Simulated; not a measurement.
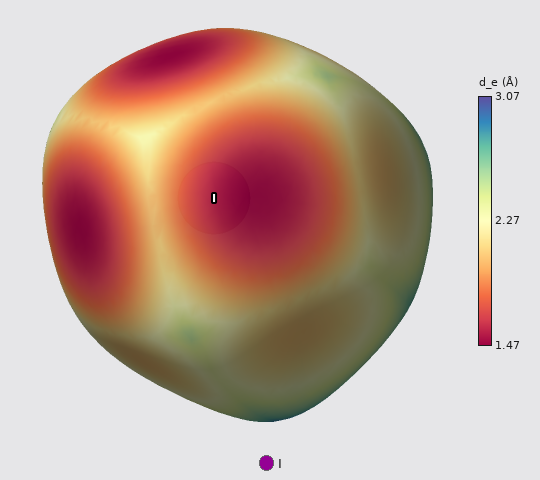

Hirshfeld surface computed for one I atom in Y2CI2 (P-3m1, No. 164), coloured by d_e.

The surface is where the fragment's share of the procrystal density (the sum of the densities of spherically averaged neutral Hartree-Fock atoms) equals one half. d_i and d_e are the distances from the surface to the nearest nucleus inside and outside. From Rb on the atoms have core potentials, so only their outer electrons count.

Source of the atomic positions: the input geometry of an electronic-structure calculation (not necessarily at equilibrium).

```
CELL_PARAMETERS angstrom
3.87819 0.00000 0.00000
-1.93910 3.35861 0.00000
0.00000 0.00000 11.06945
ATOMIC_POSITIONS crystal
Y 0.33333 0.66667 0.11828
Y 0.66667 0.33333 0.88172
C 0.00000 0.00000 0.00000
I 0.33333 0.66667 0.68699
I 0.66667 0.33333 0.31301
```

Q: What is the shortest distance from the fragment to an atom outside it?

A: I–Y, 3.11 Å.

Q: How is the surface shared among contacts (nearest atom inside ··· nearest atom outside)?

A: I···I 69 %, I···Y 31 %. The surface faces 12 neighbours with more than 2 % of its area each: 9 I + 3 Y.

Q: Give the size and shape of the surface.

A: It encloses about 34.9 Å³, has an area of about 52 Å² and a globularity of 0.99 (1 for a sphere).

Timing: the PBE+D3(BJ) single point behind this (5 atoms in its input) took 15 s of wall time on one thread (processor not recorded). The command was `dft run input.yaml --threads 1 --pin off --max-ram 1228MiB --backend cpu --events-out ev --progress --plain --runs-dir out`. The program was a development build.
